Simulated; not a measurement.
# Single-point calculation, with input and output: Rh

System: Rh (I4/mmm, 2 atoms in the cell).
Method: DFT LDA, scalar-relativistic, plane waves, PAW, no spin polarisation.

The structure derives from a Materials Project entry. It belongs to a series of runs on one base structure; here: band edges of the strained film's bulk. Figures and captions count atoms from 1; the log counts them from 0 in places.

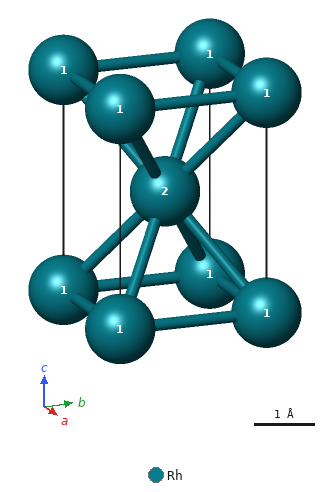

Fig. 1: The structure (ball-and-stick view of the reduced cell, seen slightly off an axis; atoms are numbered from 1 in the order of the input).

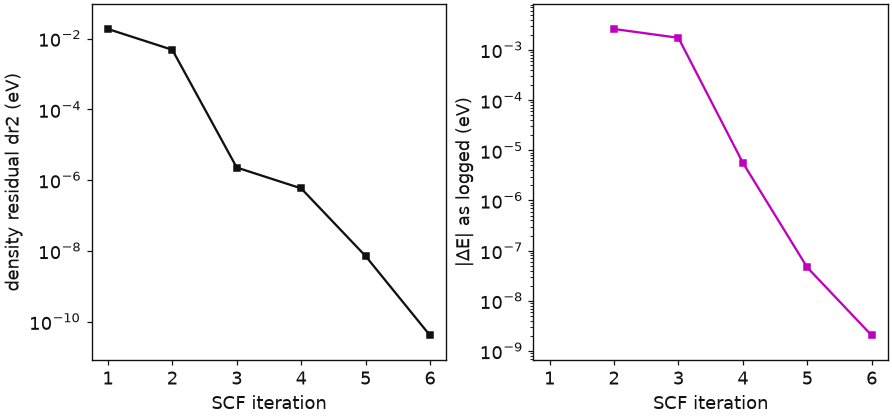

Fig. 2: Convergence of the self-consistent field: density residual dr2 and size of the energy change against the SCF iteration. The residual falls at every step.

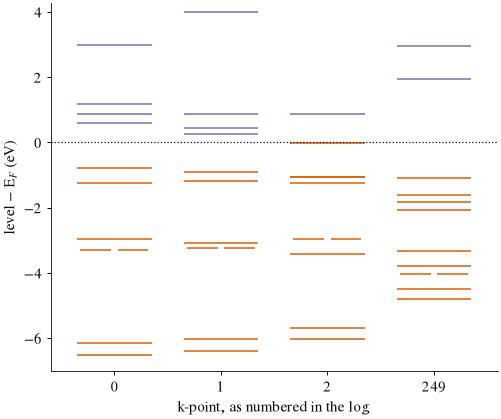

Fig. 3: Kohn–Sham levels near the Fermi level (dotted) at the few k-points that the log prints; levels within 0.02 eV of each other stand side by side. The system is metallic on the full mesh.

These pictures come from the run below.

Input file:
```yaml
crystal:
  lattice:
    - [3.8197500149, 0.0, 1.0e-10]
    - [0.0, 3.8197500149, 0.0]
    - [-1.9098750075, 0.0, 1.8484190969]
  atoms:
    - { symbol: Rh, position: [0.0, 0.0, 0.0] }
    - { symbol: Rh, position: [0.5, 0.5, 0.0] }
basis:
  ecutwfc: 420
kpoints:
  mp_grid: { grid: [9, 9, 18] }
hamiltonian:
  xc: lda
scf:
  occupations: { method: gaussian, width: 0.1 }
output:
  forces: true
  stress: true
  eigenvalues: true
```

Run as:
```bash
dft run input.yaml --threads 4 --pin off --max-ram 8192MiB --backend cpu --events-out ev --progress --plain --runs-dir out
```

Log:
```
Engine: dft, x86_64-unknown-linux-gnu
Pseudopotentials: kind: paw
Pseudopotential: Rh, paw, valence charge 17, recommended cutoff 420 eV (normal), Rh.paw
Functional definition: SPW92
  exchange = slater_x
  correlation = pw_c
Crystal: 2 atoms, lattice volume = 26.969 Å³
Basis set: ecut = 420 eV, 529 PW (Γ)
Bands: 21, of which v1, the nominal top of the filled ones, is band 17 counted from 1 (16 counted from 0)
Symmetry: 16 space group operations
Space group: I4/mmm (ITA 139), of the structure as read, at distance tolerance 3.0e-5 Å
k-points: 250 of 1458
Non-local potential: Rh, projectors of the file, l = 0: 3, l = 1: 2, l = 2: 2, l = 3: 1
PAW form: soft (Blöchl's): semilocal exchange-correlation on the pseudo side does not see the compensation charge
PAW frozen core: Rh, regenerated for the run's functional, and the local potential with it (the file was generated under x = pbe(κ = 0.804, μ = 0.2195149727645171), c = pbe(β = 0.06672455060314922))
PAW one-centre angular grid: Rh, 590 points (default); XC on 64 Gauss nodes
Initial density: superposition of atomic densities (neutral atoms: chi_scale 0, normalization atom), corrected by the library's trained network
Initial wavefunctions: pseudopotential atomic-orbital guess
Functional: x = slater, c = lda
SCF iter   1: F=—  HF=-12557.283352 eV  |F-HF|=—  |Δ(HF+E_count)|=         —  Δρ=1.08e-2  dr2=1.86e-2  ethr=1.77e-3  ⟨swp⟩=4.8  Hψ=20493  notcnv=0
preconditioner: auto → none  [metal: Δε(μ)=0.003 eV  Ē_g=7.729 eV  σ=0.100 eV  W_gap=0.02  n_scr=6 (ndim 8)  ℏωp=30.3 eV  f_vac=0.000  D(μ)=2.38/eV (n_scr^D=28)  sad-step TF]
SCF iter   2: F=—  HF=-12557.280742 eV  |F-HF|=—  |Δ(HF+E_count)|=   2.61e-3  Δρ=5.75e-3  dr2=4.80e-3  ethr=5.47e-5  ⟨swp⟩=2.2  Hψ=9173  notcnv=0
SCF iter   3: F=—  HF=-12557.278999 eV  |F-HF|=—  |Δ(HF+E_count)|=   1.74e-3  Δρ=1.98e-4  dr2=2.27e-6  ethr=1.41e-5  ⟨swp⟩=2.0  Hψ=7337  notcnv=0
SCF iter   4: F=—  HF=-12557.279005 eV  |F-HF|=—  |Δ(HF+E_count)|=   5.65e-6  Δρ=6.52e-5  dr2=5.85e-7  ethr=6.68e-9  ⟨swp⟩=2.1  Hψ=9532  notcnv=0
iter 5 did not close the SCF: its close was put off for the readings that it lacked (scf_convergence_deferred on its scf_iter line)
SCF iter   5: F=-12557.279005 eV  HF=-12557.279005 eV  |F-HF|=3.82e-9  |Δ(HF+E_count)|=   4.63e-8  Δρ=1.08e-5  dr2=7.17e-9  ethr=1.72e-9  ⟨swp⟩=2.0  Hψ=8436  notcnv=0
SCF iter   6: F=-12557.279005 eV  HF=-12557.279005 eV  |F-HF|=2.18e-11  |Δ(HF+E_count)|=   2.05e-9  Δρ=8.51e-7  dr2=4.12e-11  ethr=2.11e-11  ⟨swp⟩=2.1  Hψ=16147  notcnv=0
SCF 1 converged in 6 iterations: F = -12557.279005 eV  dr2 = 4.12e-11
  greatest PAW one-centre occupation: 1.000 electrons in one spin orbital (limit 2), on the Rh atom at site 1 (counted from 0), in its partial waves of l = 0
SCF converged after 6 iterations
Free energy (F): -12557.279005 eV
Harris-Foulkes:  -12557.279005 eV  (|F-HF|=2.18e-11)
Internal energy: -12557.266904 eV  (E = F + TS)
E sigma→0 (E₀):  -12557.272954 eV
Entropy (-TS):   -0.012101 eV (-6.051 meV/atom)
Fermi energy:    22.624731 eV
--- Per-component energies (eV) ---
  E_band       = -163.647509
  E_kinetic    = 1147.993885
  E_local      = -3088.421884  (includes V_loc(G=0)·N_el)
  E_nonlocal   = 720.368333
  E_hartree    = 1080.742463
  E_xc         = -441.850460
  E_vxc        = -557.129641  (∫ρ·V_xc dr)
  E_paw        = -6927.594078  (= ΣΔE_a)
  E_vpaw       = -547.944520  (= ΣTr[D̂ρ^β])
  E_aug_tail   = 0.001488  (compensation charges beyond the density's cutoff)
  E_ewald      = -5049.751616
  E_core_change = 1.244964  (= ΣΔE_core)
  E_smearing   = -0.012101  (= −TS)
  E_closure    = 0.000000  (closes the sum)
  Σ components = -12557.279005   (vs F -12557.279005, Δ=0.00e0)
--- Forces (eV/Å), atoms counted from 1 ---
  atom   1  Rh     0.00000000    -0.00000000     0.00000000
  atom   2  Rh    -0.00000000     0.00000000     0.00000000
  max |Σ_I F_I| component: 2.05e-29 eV/Å
--- Stress (GPa, compression-positive) ---
       -8.644624      -0.000000      -0.000000
       -0.000000      -8.644605       0.000000
       -0.000000       0.000000      -0.014927
  P = ⅓ Tr σ = -5.7681 GPa (-57.681 kbar)
--- Band table (eV; the first three rows and the last of 250) ---
  k-point 0: bands = ["-56.1642", "-56.0048", "-24.4142", "-23.9531", "-23.9193", "-23.6720", "-23.6720", "-23.6500", "14.4310", "16.1045", "16.4863", "19.3138", "19.3138", "19.6666", "21.3880", "21.8246", "23.2130", "23.4885", "23.7964", "25.6113", "34.7591"]
  k-point 1: bands = ["-56.1589", "-56.0048", "-24.3996", "-23.9544", "-23.9346", "-23.6818", "-23.6818", "-23.6746", "14.6082", "16.2330", "16.5978", "19.4018", "19.4018", "19.5398", "21.4364", "21.7044", "22.8931", "23.0512", "23.4891", "26.6102", "34.6259"]
  k-point 2: bands = ["-56.1437", "-56.0047", "-24.3577", "-23.9786", "-23.9579", "-23.7447", "-23.7099", "-23.7099", "15.1169", "16.5913", "16.9299", "19.1900", "19.6637", "19.6637", "21.3772", "21.5537", "21.5777", "22.6017", "23.4906", "28.2273", "34.2735"]
  k-point 249: bands = ["-56.0569", "-56.0394", "-24.2165", "-24.1748", "-23.9927", "-23.9293", "-23.8072", "-23.7737", "17.8287", "18.1399", "18.5790", "18.5958", "18.8289", "19.2896", "20.5359", "20.8062", "21.0243", "21.5196", "24.5624", "25.5863", "36.4089"]
```

Results in brief:

- outcome: converged
- space group (tolerance 0.01 Å): I4/mmm (139)
- electrons treated: 34
- free energy: −12557.2790 eV
- Fermi energy: 22.625 eV
- gap on the k-point mesh: none (metallic)
- pressure: −5.77 GPa
- largest force (length of the vector): under 0.001 eV/Å
- hardware: 4 threads of Intel Xeon (Granite Rapids), 32 GiB of memory available, shared host
- wall time: 1.1 s (CPU time 3.6 s)
- peak memory: 0.43 GiB
